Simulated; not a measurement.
# The substitutional impurity Tl_Mg in MgO (Fm-3m) at charge +1, part 2 of 2

Aim: the structure, spin and electronic states of Tl_Mg in MgO (Fm-3m) with charge +1. The model is a cell of 54 host atoms with 1 Mg taken out and 1 Tl put in.

Plane-wave PAW DFT, r2SCAN; relaxation and single points of a defect supercell at fixed charge in a uniform background.

So far: The starting structure; Relaxing the atoms, r2SCAN.

## 3. Single point

Level of this step: plane-wave PAW DFT, r2SCAN; single point of a charged defect supercell on the structure relaxed with r2SCAN; PAW set soft_1.

The relaxed structure is kept and the sampling changed to a 2×2×2 shifted mesh. This run also reports how far each state near the gap is spread.

The sampling is now a 2×2×2 shifted mesh.

The input, qp1.point/input.yaml:

```yaml
crystal:
  checkpoint: "../qp1.relax.run"
  host: checkpoint
total_charge: 1
basis:
  ecutwfc: 500
  xc_grid: 2
hamiltonian:
  xc: r2scan
  pseudopotentials: { kind: paw, paw: { folder: soft_1 } }
kpoints:
  mp_grid: { grid: [2, 2, 2], shift: [0.5, 0.5, 0.5] }
scf:
  occupations: { method: fermi_dirac, width: 0.01 }
  max_iter: 60
output:
  forces: true
  eigenvalues: true
  charged_corrections:
    epsilon: 3.24
    static_epsilon: 10.37
    defect_position: [0.666667, 0.666667, 0.333333]
  eigenstates: { localisation: true }
  populations: true
  band_densities: [{ bands: [v1, v1] }, { bands: [c1, c1] }]
  write_density: true
  write_potential: true
  volumetric_format: npy
checkpoint:
  read: "../qp1.relax.run"
  write: "../qp1.point.run"
  compress: false
  write_wavefunctions: false
  write_every: 100000
```

Run with:

```bash
$ dft run input.yaml --threads 4 --pin off --max-ram 7536MiB --backend cpu --events-out ev --progress --plain --runs-dir out
```

Numbers of over 12 decimals in the logs are rounded to 6 here.

The log of the run:

```text
[...]
crystal.checkpoint: the structure is that of <dir>, a `relax` run, at its step 5: its result, under r2scan at a charge of 1 e; 54 atoms read, 0 with a starting moment; crystal.structure_sha256 for this input is
[...]
Crystal: 54 atoms, lattice volume = 502.776 Å³
Basis set: ecut = 500 eV, 12675 PW (Γ), exchange–correlation on 144×144×144 points (8 copies of the dense FFT grid, shifted against one another)
Bands: 271, of which v1, the nominal top of the filled ones, is band 217 counted from 1 (216 counted from 0)
Symmetry: 1 space group operations
[...]
k-points: 4 of 8 (time reversal used)
[...]
Stability of the state it starts from, as read at its close in the unpolarized treatment: not read negative (Ritz values of 1 − χ₀K, real part plus size of imaginary part, from 0.92 to 1.2, by its mixing steps under no symmetry)
[...]
SCF iter   6: F=-76992.544864 eV  HF=-76992.544864 eV  |F-HF|=2.66e-8  |Δ(HF+E_count)|=   4.33e-7  Δρ=5.03e-6  dr2=6.78e-8  dr2_τ=1.05e-8  ethr=2.30e-11  ⟨swp⟩=9.8  Hψ=7456  notcnv=0
SCF 1 converged in 6 iterations: F = -76992.544864 eV  dr2 = 6.78e-8
[...]
SCF converged after 6 iterations
Free energy (F): -76992.544864 eV
[...]
Internal energy: -76992.544864 eV  (E = F + TS)
E sigma→0 (E₀):  -76992.544864 eV
Fermi energy:    10.201423 eV
[...]
--- Forces (eV/Å), atoms counted from 1 ---
  atom   1  Mg     0.00335120     0.00691593     0.01364682
  atom   2  O     -0.01001502    -0.01522505     0.00094023
  [... 6 atoms left out ...]
  atom   9  Mg     0.01699736    -0.00339616     0.00340549
  [... 3 atoms left out ...]
  atom  13  Mg     0.01529405    -0.00126085    -0.01037459
  [... 14 atoms left out ...]
  atom  28  O      0.05399727     0.04979948    -0.00342067
  [... 3 atoms left out ...]
  atom  32  O      0.04380916    -0.00082473     0.04453476
  [... 1 atom left out ...]
  atom  34  O      0.00598161    -0.04682131    -0.04331891
  [... 9 atoms left out ...]
  atom  44  O     -0.00593961     0.04402532     0.04607164
  atom  45  Mg    -0.00463062     0.00184993     0.00454804
  atom  46  O     -0.04329450     0.00006240    -0.04674253
  [... 3 atoms left out ...]
  atom  50  O     -0.05045595    -0.05419043     0.00568002
  atom  51  Tl     0.00550189     0.00231921     0.00732417
  [... 3 atoms left out ...]
  max |Σ_I F_I| component: 2.06e-2 eV/Å
--- Charged-cell corrections in eV (Makov–Payne, q = +1.000 e, ε = 3.240 of the electrons, 10.370 with the ions) ---
[...]
E_corr1          = +0.807157  (monopole, q²α_M/2εL)
  F Makov-Payne    = n/a  (the rows are of the electrons' constant alone; dft place-levels tells what screens the charge)
[...]
--- Band table (eV) ---
[...]
[... further k-points left out ...]
--- Löwdin populations: 54 sites ---
  site symbol       q [e]
     0     Mg      8.4282
     1      O      7.4204
  [... 6 atoms left out ...]
     8     Mg      8.4139
  [... 3 atoms left out ...]
    12     Mg      8.4139
  [... 14 atoms left out ...]
    27      O      7.2311
  [... 3 atoms left out ...]
    31      O      7.2313
  [... 1 atom left out ...]
    33      O      7.2311
  [... 9 atoms left out ...]
    43      O      7.2310
    44     Mg      8.4137
    45      O      7.2313
  [... 3 atoms left out ...]
    49      O      7.2310
    50     Tl     12.2884
  [... 3 atoms left out ...]
  spilling = 0.008124 (of n_electrons = 434.000000)
--- Band densities, each state counted as filled ---
  window                                       electrons  max residual (eV)  cut levels
  bands: [v1, v1]                               2.000000            6.6e-10           1
  bands: [c1, c1]                               2.000000             1.0e-4           0
```

It took 62 s on 4 threads of Arm Neoverse V1, shared host; peak memory 3.4 GiB.

Under r2SCAN at a 2×2×2 shifted mesh the largest force component on this structure is 0.05 eV/Å.

States next to the filling edge at the first k-point, on the run's own zero (eigenstates.tsv). The participation number counts the atoms that a state is spread over, of 54; bands count from 0.

| spin | band | energy (eV) | occupation | participation | largest share on | share |
| --- | --- | --- | --- | --- | --- | --- |
| both | 211 | 7.717 | 2.00 | 28.5 | O54 | 0.05 |
| both | 212 | 7.717 | 2.00 | 28.5 | O8 | 0.05 |
| both | 213 | 7.887 | 2.00 | 17.9 | O32 | 0.12 |
| both | 214 | 7.888 | 2.00 | 17.9 | O50 | 0.12 |
| both | 215 | 8.053 | 2.00 | 29.0 | O38 | 0.05 |
| both | 216 | 8.053 | 2.00 | 29.0 | O14 | 0.05 |
| both | 217 | 12.342 | 0.00 | 7.9 | Tl51 | 0.29 |
| both | 218 | 14.821 | 0.00 | 48.8 | Tl51 | 0.06 |
| both | 219 | 16.045 | 0.00 | 34.8 | Tl51 | 0.09 |
| both | 220 | 16.259 | 0.00 | 20.8 | Tl51 | 0.13 |
| both | 221 | 16.262 | 0.00 | 20.8 | Tl51 | 0.13 |

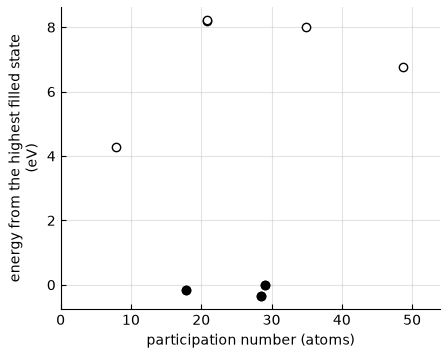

States next to the filling edge at the first k-point: energy against spread. Filled marks are occupied, open marks empty.

Under r2SCAN at the first k-point of a 2×2×2 shifted mesh, the highest filled state is spread over 29 of 54 atoms, and the lowest empty one, 4.29 eV above it, is spread over 8 of 54 atoms.

Valence electrons by atom (Löwdin), nearest atoms first, with the excess over far atoms of the same element, which can also hold differences between inequivalent host sites (the log counts sites from 0):

| atom | distance from the centre (Å) | electrons | excess |
| --- | --- | --- | --- |
| Tl51 | 0.01 | 12.288 | - |
| O44 | 2.19 | 7.231 | -0.190 |
| O46 | 2.20 | 7.231 | -0.189 |
| O50 | 2.20 | 7.231 | -0.190 |
| O28 | 2.20 | 7.231 | -0.190 |
| O32 | 2.21 | 7.231 | -0.189 |
| O34 | 2.21 | 7.231 | -0.190 |
| Mg9 | 3.02 | 8.414 | -0.018 |

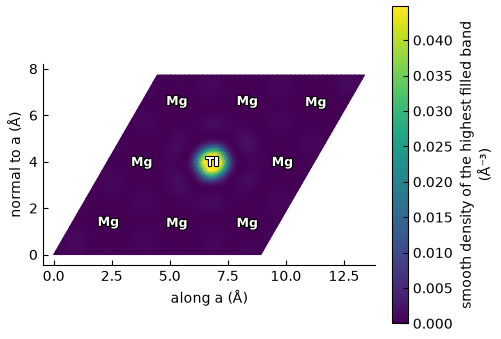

Smooth density of the highest filled band in the ac plane at fractional y = 0.667, through the centre, with atoms of Mg and Tl within 0.45 Å of it.

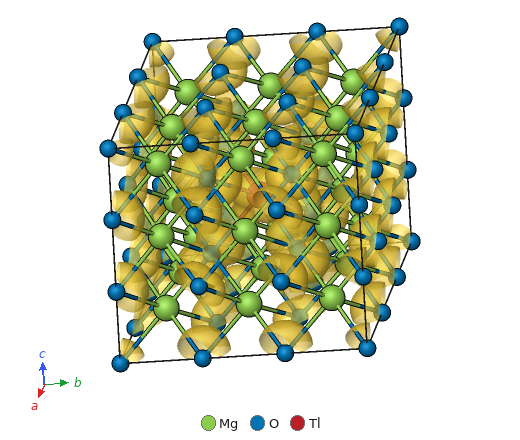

Surface of smooth density of the highest filled band = 0.01 Å⁻³, which holds about 70 % of the integral of its size. Bonds to atoms that aren't drawn are left out.

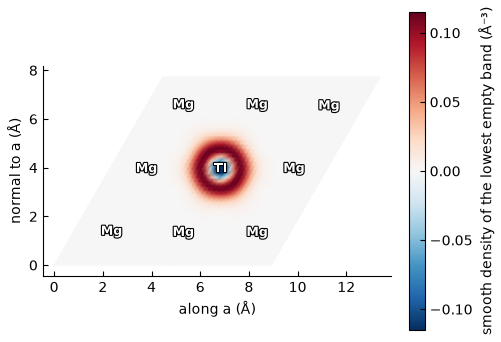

Smooth density of the lowest empty band in the ac plane at fractional y = 0.667, through the centre, with atoms of Mg and Tl within 0.45 Å of it.

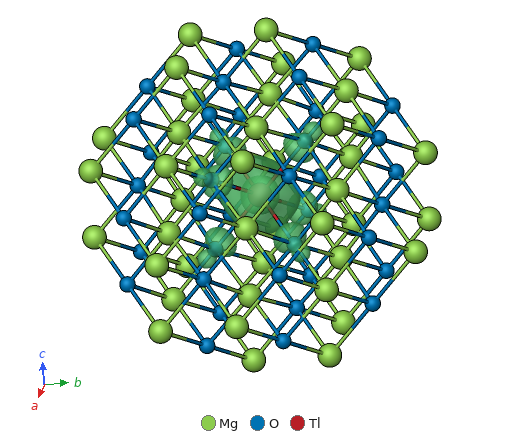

Surfaces of smooth density of the lowest empty band = ±0.068 Å⁻³, which hold about 50 % of the integral of its size. The two colours are the two signs. Atoms within 5.5 Å of the centre are drawn.

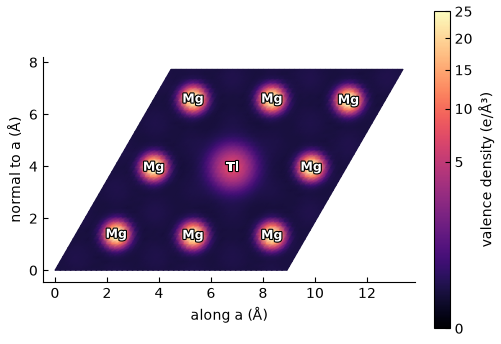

Valence density in the ac plane at fractional y = 0.667, through the centre, with atoms of Mg and Tl within 0.45 Å of it. It is the smooth field of the valence electrons, not physical close to the nuclei. The colour scale is stretched toward low values.

From the caveats of place-levels on the r2SCAN run of this state at a 2×2×2 shifted mesh, each cut to its opening words:

- charge +1: its alignment with the host at atomic sites is doubtful: the cell is too small to show whether the defect's potential has decayed: take a larger one

## 4. Summary of results

```
charge                                                                 : +1
total moment                                                           : none, the run has no spin polarisation
energy gained in the first finished relaxation of this state as set up : 2.03 eV, from the randomly displaced start
largest displacement from the ideal sites                              : 0.10 Å
neighbours of Tl51                                                     : O 2.20, O 2.20, O 2.20, O 2.20, O 2.20, O 2.20 Å
correction by place-levels, image charge and alignment (r2SCAN)        : 0.69 eV
move of Tl51 off its site                                              : 0.00 Å
highest filled state at the first k-point                              : spread over 29 of 54 atoms
lowest empty state at the first k-point                                : 4.29 eV above it, spread over 8 of 54 atoms
```

In words: At charge +1 the cell relaxes by 2.03 eV from its start (a figure that depends in part on that start) in its first finished relaxation; after the last one (r2SCAN) atoms stand up to 0.10 Å from the ideal sites; at the first k-point the highest filled state is spread over 29 of 54 atoms and the lowest empty one lies 4.29 eV above it. place-levels (r2SCAN) holds charge +1 at 0 μB (lowest) and 2 μB (3.75 eV over the lowest), and puts (+1/0) at 3.65 eV above the valence top, with a gap of 5.68 eV. The energy fell by 2.035 eV from the randomly displaced start; against the sites as typed, O46 ends farthest off, by 0.10 Å, once the mean shift is taken out. Against a neutral run at the same places, place-levels reads the difference in charge as narrow (1.17 Å where it is widest against the cell, wide from 1.26 Å); the carrier so read can be that of either run. What this leaves open: the images are only 8.9 Å apart; r2SCAN makes the gap too small and tends to spread out bound carriers; spin–orbit coupling, which can matter with heavy atoms, is left out.

[Logs are printed without paths, hosts, clocks, repeated set-up lines and the standing remarks that a program may print on its own settings, such as how far it seeks lower states.]

[Hosts, paths, dates, database ids (printed as entryN), source tags and the programs' standing remarks are cut or masked in the printed files.]

[A defect's name tells the site on which it was built; relaxed atoms can leave that site.]

[For some hosts the program warned that the k-mesh of the response run may be too coarse for force constants and the static dielectric constant; such warnings are not shown here.]
